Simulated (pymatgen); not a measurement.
# Powder pattern of BPO₄

BPO₄ (space group I4̄, No. 82), a = 4.332 Å and c = 6.640 Å. What is shown is a simulation from the crystal structure: Cu Kα₁ radiation (1.5406 Å), from 5° to 75°, kinematic theory, the atoms at rest. Lines under 2 % of the strongest are left out.

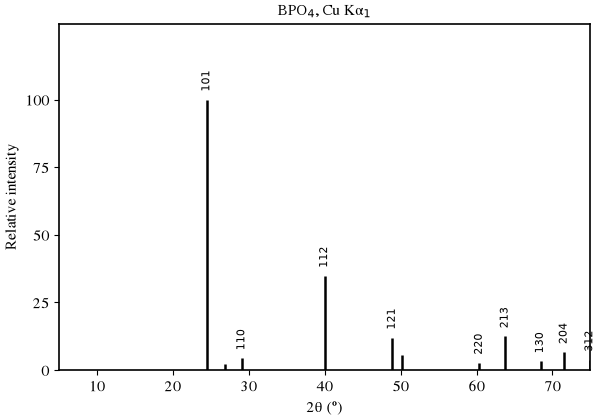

(101) dominates at 2θ = 24.52° (d = 3.628 Å). The next strongest, (112) at 40.02°, reaches 35 % of it. No line with an odd h + k + l appears, since the cell is body-centred.

The nine strongest lines:

| 2θ (°) | d (Å) | hkl | planes | relative intensity |
| --- | --- | --- | --- | --- |
| 24.52 | 3.628 | 101 | 8 | 100 |
| 29.13 | 3.063 | 110 | 4 | 4 |
| 40.02 | 2.251 | 112 | 8 | 35 |
| 48.94 | 1.860 | 121 | 16 | 12 |
| 50.25 | 1.814 | 202 | 8 | 6 |
| 63.79 | 1.458 | 213 | 16 | 12 |
| 68.43 | 1.370 | 130 | 8 | 3 |
| 71.55 | 1.318 | 204 | 8 | 7 |
| 74.93 | 1.266 | 312 | 16 | 4 |

Cost of the run (pymatgen, X-ray powder pattern, BPO4): 1.5 s of wall time on 1 thread of Arm Neoverse V1, shared host.
